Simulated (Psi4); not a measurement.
# M06-L/def2-SVP run of C4H6 (cyclobutene)

Aim: the vertical singlet–triplet gap of C4H6 (cyclobutene) at M06-L/def2-SVP, from 2 runs. 

Program for the calculation: Psi4 1.11.

2 further runs of the same task are left out: 2 set aside as unsound or not needed.

**What was measured.**

NIST CCCBDB quotes, for the gas: dipole moment 0.13 D.

The results are compared with them further down.

### 1 The molecule

C4H6: 10 atoms, total charge 0, spin state singlet. As SMILES, `C1=CCC1`. Geometry: relaxed at PBE0-D4/def2-TZVP.

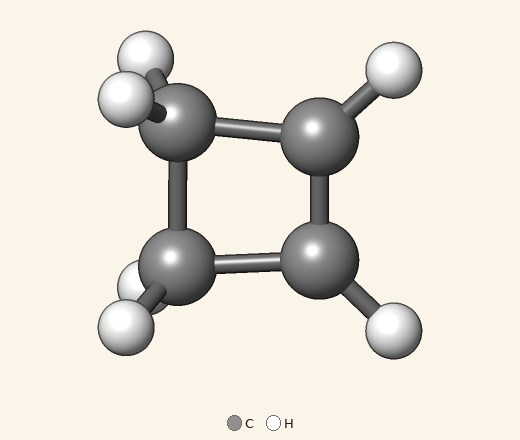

Viewed from a chosen angle; carbon grey, hydrogen white.

### 2 Energy and gradient at M06-L/def2-SVP

The input, c4h6.xyz:

```xyz
10
C4H6
C     -0.330000     1.010500    -0.386400
C     -1.095000     0.121800     0.249600
C      0.015700    -0.884200     0.415100
C      0.909300     0.154000    -0.327900
H     -0.516400     1.994800    -0.800900
H     -2.137500     0.111500     0.547000
H     -0.118800    -1.833400    -0.110700
H      0.317500    -1.095900     1.444600
H      1.737300     0.553600     0.264000
H      1.301000    -0.184000    -1.291300
```

The input, c4h6.py:

```python
import psi4

psi4.set_memory(1600000000)
psi4.set_num_threads(1)
psi4.set_output_file('run.log', False)

with open('c4h6.xyz') as f:
    atoms = ''.join(f.readlines()[2:])
mol = psi4.geometry('0 1\n' + atoms + 'symmetry c1\nno_reorient\nno_com')

psi4.set_options({
    'basis': 'def2-SVP',
    'puream': True,
    'e_convergence': 1e-09,
    'd_convergence': 1e-08,
    'scf_type': 'pk',
    'dft_radial_points': 99,
    'dft_spherical_points': 590,
})

E = psi4.gradient("M06-L")
print('gradient / Eh bohr^-1')
print(E.np.round(6))
for k, v in sorted(psi4.core.scalar_variables().items()):
    print(f'{k:45s} {v:18.10f}')
```

On the command line:

```sh
$ python c4h6.py
```

run.log:

```text
[...]
  Running in c1 symmetry.
[...]
  Nuclear repulsion =  113.694935757934658
[...]
  Multiplicity = 1
[...]
  Nalpha       = 15
  Nbeta        = 15
[...]
    Number of basis functions: 86
[...]
   @RKS iter   1:  -155.47111438623750    3.14365e-02   9.03663e-03 ADIIS/DIIS
[...]
   @RKS iter  11:  -155.83837924910060   -5.31486e-12   4.05580e-09 DIIS
[...]
    Orbital Energies [Eh]
    ---------------------
    Doubly Occupied:
       1A    -10.060418     2A    -10.060391     3A    -10.055466
       4A    -10.054831     5A     -0.818474     6A     -0.612105
       7A     -0.601172     8A     -0.470680     9A     -0.461356
      10A     -0.422489    11A     -0.351434    12A     -0.325300
      13A     -0.297934    14A     -0.286997    15A     -0.226680
[...]
  @RKS Final Energy:  -155.83837924910060
   => Energetics <=
    Nuclear Repulsion Energy =            113.6949357579346582
    One-Electron Energy =                -433.1755892938509760
    Two-Electron Energy =                 187.5470455803152845
    DFT Exchange-Correlation Energy =     -23.9047712934995786
    Empirical Dispersion Energy =           0.0000000000000000
    VV10 Nonlocal Energy =                  0.0000000000000000
    Total Energy =                       -155.8383792491005977
[...]
 Multipole Moments:
 ------------------------------------------------------------------------------------
     Multipole            Electronic (a.u.)      Nuclear  (a.u.)        Total (a.u.)
 ------------------------------------------------------------------------------------
 L = 1.  Multiply by 2.5417464519 to convert [e a0] to [Debye]
 Dipole X            :          4.6374266           -4.5672791            0.0701476
 Dipole Y            :         -3.7579543            3.7023514           -0.0556029
 Dipole Z            :          0.4694944           -0.4627939            0.0067005
 Magnitude           :                                                    0.0897622
[...]
  -Total Gradient:
     Atom            X                  Y                   Z
    ------   -----------------  -----------------  -----------------
       1       -0.009111886019     0.001871149172     0.001676273627
       2       -0.003674439195     0.008257206431    -0.002895371507
       3        0.001183532835    -0.012175756063     0.005376120484
       4        0.012627004360     0.001214201706    -0.004058985013
       5        0.000961304703    -0.006272181030     0.002702869446
       6        0.006613496095     0.000277533349    -0.001983201263
       7        0.000491187311     0.005309857725     0.001821140348
       8       -0.001414153271     0.002038064651    -0.004981598239
       9       -0.004804049732    -0.001872194945    -0.002220548157
      10       -0.002864988865     0.001346360894     0.004564079316
[...]
```

Standard output:

```text
gradient / Eh bohr^-1
[[-0.009112  0.001871  0.001676]
 [-0.003674  0.008257 -0.002895]
 [ 0.001184 -0.012176  0.005376]
 [ 0.012627  0.001214 -0.004059]
 [ 0.000961 -0.006272  0.002703]
 [ 0.006613  0.000278 -0.001983]
 [ 0.000491  0.00531   0.001821]
 [-0.001414  0.002038 -0.004982]
 [-0.004804 -0.001872 -0.002221]
 [-0.002865  0.001346  0.004564]]
CURRENT ENERGY                                   -155.8383792491
CURRENT REFERENCE ENERGY                         -155.8383792491
DD SOLVATION ENERGY                                 0.0000000000
DFT FUNCTIONAL TOTAL ENERGY                      -155.8383792491
DFT TOTAL ENERGY                                 -155.8383792491
DFT VV10 ENERGY                                     0.0000000000
DFT XC ENERGY                                     -23.9047712935
GRID ELECTRONS ALPHA                               14.9999996023
GRID ELECTRONS BETA                                14.9999996023
GRID ELECTRONS TOTAL                               29.9999992045
NUCLEAR REPULSION ENERGY                          113.6949357579
ONE-ELECTRON ENERGY                              -433.1755892939
PCM POLARIZATION ENERGY                             0.0000000000
PE ENERGY                                           0.0000000000
SCF ITERATION ENERGY                             -155.8383792491
SCF ITERATIONS                                     11.0000000000
SCF TOTAL ENERGY                                 -155.8383792491
TWO-ELECTRON ENERGY                               187.5470455803
XC GRID RADIAL POINTS                              99.0000000000
XC GRID SPHERICAL POINTS                          590.0000000000
XC GRID TOTAL POINTS                           547236.0000000000
```

Run time: 70 s. Hardware: 1 thread of Intel Xeon Platinum 8259CL at 2.50GHz (Skylake/Cascade Lake), shared host; peak memory 0.97 GiB.

### 3 The triplet: a single-point energy at UM06-L/def2-SVP

The input, calc.inp:

```
memory 1.6 GB

molecule {
  0 3
  C     -0.330000     1.010500    -0.386400
  C     -1.095000     0.121800     0.249600
  C      0.015700    -0.884200     0.415100
  C      0.909300     0.154000    -0.327900
  H     -0.516400     1.994800    -0.800900
  H     -2.137500     0.111500     0.547000
  H     -0.118800    -1.833400    -0.110700
  H      0.317500    -1.095900     1.444600
  H      1.737300     0.553600     0.264000
  H      1.301000    -0.184000    -1.291300
  symmetry c1
  no_reorient
  no_com
}

set basis def2-SVP
set reference uks
set puream true
set e_convergence 1e-09
set d_convergence 1e-08
set scf_type pk
set dft_radial_points 99
set dft_spherical_points 590
set maxiter 200

e = energy('m06-l')
```

On the command line:

```sh
$ psi4 -i calc.inp -o calc.out -n 1
```

calc.out:

```text
[...]
  Running in c1 symmetry.
[...]
  Nuclear repulsion =  113.694935757934658
[...]
  Multiplicity = 3
[...]
  Nalpha       = 16
  Nbeta        = 14
[...]
    Number of basis functions: 86
[...]
   @UKS iter   1:  -155.31902005036687    1.83531e-01   8.85716e-03 ADIIS/DIIS
[...]
   @UKS iter  11:  -155.67891076050671   -1.90425e-11   7.43040e-09 DIIS
[...]
   @S^2 Observed:                2.012067387E+00
[...]
    Orbital Energies [Eh]
    ---------------------
    Alpha Occupied:
       1A    -10.063042     2A    -10.063014     3A    -10.050812
       4A    -10.050205     5A     -0.840414     6A     -0.631322
       7A     -0.608656     8A     -0.481399     9A     -0.470029
      10A     -0.438152    11A     -0.359729    12A     -0.334539
      13A     -0.304028    14A     -0.290500    15A     -0.277732
      16A     -0.063242
    Alpha Virtual:
      17A      0.086325    18A      0.104769    19A      0.112086
      20A      0.121559    21A      0.140161    22A      0.156189
      23A      0.177144    24A      0.188937    25A      0.278019
[...]
  @UKS Final Energy:  -155.67891076050671
   => Energetics <=
    Nuclear Repulsion Energy =            113.6949357579346582
    One-Electron Energy =                -432.9208397954232055
    Two-Electron Energy =                 187.5175648978188576
    DFT Exchange-Correlation Energy =     -23.9705716208370490
    Empirical Dispersion Energy =           0.0000000000000000
    VV10 Nonlocal Energy =                  0.0000000000000000
    Total Energy =                       -155.6789107605067102
[...]
 Multipole Moments:
 ------------------------------------------------------------------------------------
     Multipole            Electronic (a.u.)      Nuclear  (a.u.)        Total (a.u.)
 ------------------------------------------------------------------------------------
 L = 1.  Multiply by 2.5417464519 to convert [e a0] to [Debye]
 Dipole X            :          4.7047311           -4.5672791            0.1374520
 Dipole Y            :         -3.8112953            3.7023514           -0.1089439
 Dipole Z            :          0.4759027           -0.4627939            0.0131088
 Magnitude           :                                                    0.1758797
[...]
```

Run time: 86 s. Hardware: 1 thread of Intel Xeon Platinum 8259CL at 2.50GHz (Skylake/Cascade Lake), shared host; peak memory 0.97 GiB.

### 4 Summary of results

At M06-L/def2-SVP:

```
                                        quantity          value
                           singlet: total energy  -155.83838 Eh
                          singlet: dipole moment         0.23 D
                            singlet: HOMO energy       -6.17 eV
                            singlet: LUMO energy       -0.20 eV
                          singlet: HOMO–LUMO gap        5.97 eV
               singlet: largest force on an atom     0.687 eV/Å
                           triplet: total energy  -155.67891 Eh
                          triplet: dipole moment         0.45 D
     triplet: HOMO energy (highest over α and β)       -1.72 eV
                                   triplet: ⟨S²⟩          2.012
vertical energy of the triplet above the singlet       4.339 eV
```

**Reading.** At this shape the triplet lies 4.34 eV (419 kJ/mol) above the singlet. The largest force (singlet) is 0.69 eV/Å: the shape isn't a stationary point for this species at this level. At M06-L/def2-SVP: The measured dipole moment is 0.13 D (NIST CCCBDB); the computed value is 0.10 D (76 %) too high.
